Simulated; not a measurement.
## K$_{2}$GaAgF$_{6}$: an electron-density study

Space group Fm-3m; not relaxed (largest force 0.3 eV/Å); the calculation finds a residual pressure of about −4 GPa at this fixed cell. The cell comes from a database of computed structures, not from a measurement.

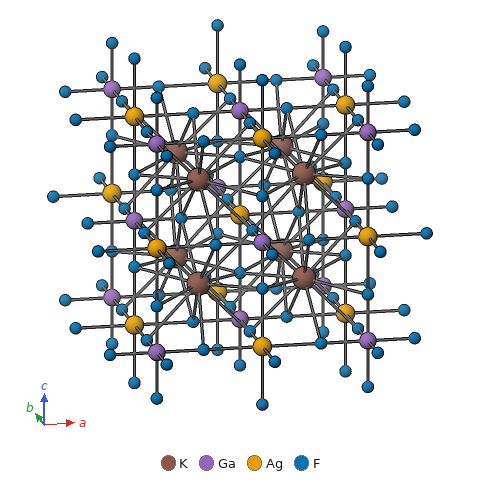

The conventional cell.

Input file:

```
crystal:
  lattice:
    - [0.0, 4.342011, 4.342011]
    - [4.342011, 0.0, 4.342011]
    - [4.342011, 4.342011, 0.0]
  atoms:
    - { symbol: K, position: [0.25, 0.25, 0.25] }
    - { symbol: K, position: [0.75, 0.75, 0.75] }
    - { symbol: Ga, position: [0.0, 0.0, 0.0] }
    - { symbol: Ag, position: [0.5, 0.5, 0.5] }
    - { symbol: F, position: [0.221655, 0.221655, 0.778345] }
    - { symbol: F, position: [0.221655, 0.778345, 0.778345] }
    - { symbol: F, position: [0.778345, 0.778345, 0.221655] }
    - { symbol: F, position: [0.221655, 0.778345, 0.221655] }
    - { symbol: F, position: [0.778345, 0.221655, 0.778345] }
    - { symbol: F, position: [0.778345, 0.221655, 0.221655] }
basis:
  ecutwfc: 500
  fft_grid_basis: typed
kpoints:
  mp_grid: { grid: [6, 6, 6] }
hamiltonian:
  xc: r2scan
  pseudopotentials: { kind: paw }
scf:
  occupations: { method: gaussian, width: 0.05 }
output:
  forces: true
  stress: true
  eigenvalues: true
  bader: true
  write_density: true
  volumetric_format: npy
  elf: true
```

Run with:

```sh
dft run input.yaml --threads 2 --pin off --max-ram 4096MiB --backend cpu --events-out ev --progress --plain --runs-dir out
```

The picture shows the conventional cell (a = 8.68 Å, b = 8.68 Å, c = 8.68 Å, α = 90.00°, β = 90.00°, γ = 90.00°).

These are results of DFT r2SCAN, scalar-relativistic, plane waves, PAW, not measurements.

Core electrons are frozen (PAW), so the maps are meaningful between the atoms, not at the nuclei.

## 1. Bonding charge

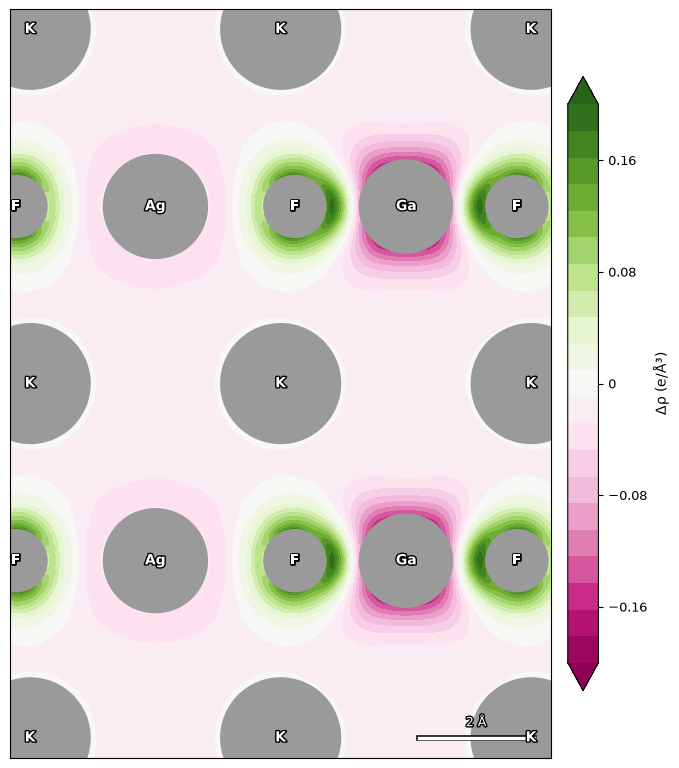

Density of the crystal less the sum of free-atom densities: a map on the (101) plane of the conventional cell, with grey discs over the atomic cores. Cores are masked to 1.0 Å (K), 0.8 Å (Ga), 0.9 Å (Ag) and 0.6 Å (F).

**Read the map: where is density gained and where lost?**

F–Ga (1.92 Å): Δρ is +0.018 e/Å³ at the midpoint (close to a masked core, so read it with care).
- Ag–F (2.42 Å): Δρ is −0.03 e/Å³ at the midpoint, so little or no bond charge builds up halfway.
- F–K (3.08 Å): Δρ is −0.011 e/Å³ at the midpoint, so little or no bond charge builds up halfway.
- Over the whole cell, outside the masked cores, the largest gain, 0.19 e/Å³, lies 0.6 Å from a fluorine nucleus and 1.3 Å from a gallium one, and the largest loss lies at the edge of the masked core of Ga.
- The rearranged charge, half the integral of |Δρ|, is about 0.23 e an atom.
- Bader charges: K +0.92, Ga +2.17, Ag +0.80 and F −0.80 e.

## 2. Taking out a sublattice

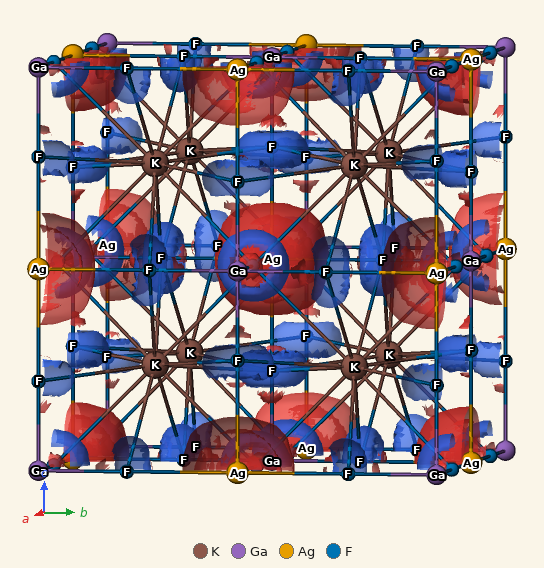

*Density of the crystal less the densities of its Ag sublattice and of the rest (K, Ga and F), each computed alone with the atoms in place (the rest with spin, the Ag sublattice without): blue surfaces at +0.02 and red ones at −0.02 e/Å³, in the conventional cell seen at an oblique angle (the regions close to the nuclei are left out). Cores are masked to 1.0 Å (K), 0.8 Å (Ga), 0.9 Å (Ag) and 0.6 Å (F).*

**Which way does charge flow, and where does it go?**

Over the whole cell, outside the masked cores, the largest gain lies at the edge of the masked core of F, and the largest loss lies at the edge of the masked core of F.
- About 0.5 e is rearranged for each Ag atom.
- By Bader's partition Ag carries +0.80 e, so it gives electrons to the rest.

**What is E(crystal) − E(Ag sublattice) − E(rest) for each Ag atom?**

E(crystal) − E(Ag sublattice) − E(rest) is −6.4 eV for each Ag atom (negative: bound). The references are the frozen sublattices, not the elements, so this isn't a formation energy. A moment in a sublattice run without spin would make it less negative.

## 3. Moving an atom

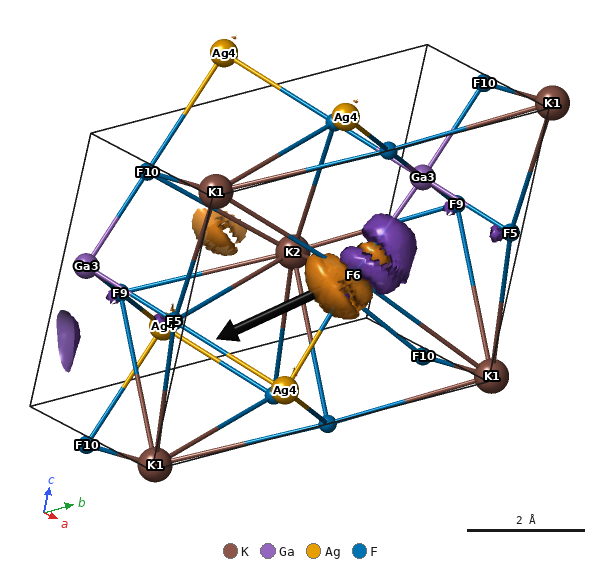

F6 was moved by 0.15 Å roughly along [1 −2 0] in the axes of the cell drawn (arrow, not to scale). Change of the density less the rigid motion of the neutral atom's own density: orange surfaces at +0.03 and purple ones at −0.03 e/Å³, in the cell of the calculation (origin moved) seen slightly off an axis.

Not relaxed before the move (largest force 0.3 eV/Å).

**Describe the electronic response.**

About 0.14 e is rearranged in the cell. Outside the cores the largest gain lies at the edge of the masked core of F, and the largest loss, 0.08 e/Å³, lies 0.8 Å from a fluorine nucleus and 1.3 Å from a gallium one.

**How much does the computed force on the atom change?**

The force on it changes by 0.96 eV/Å along the move, against it: a stiffness of about 6.4 eV/Å² for this sublattice shift.

Time and hardware: 4 timed runs behind this took 9.2 s to 3.9 min of wall time each, on 2 threads of Arm Neoverse N1. The hosts were shared, and the program was a development build.
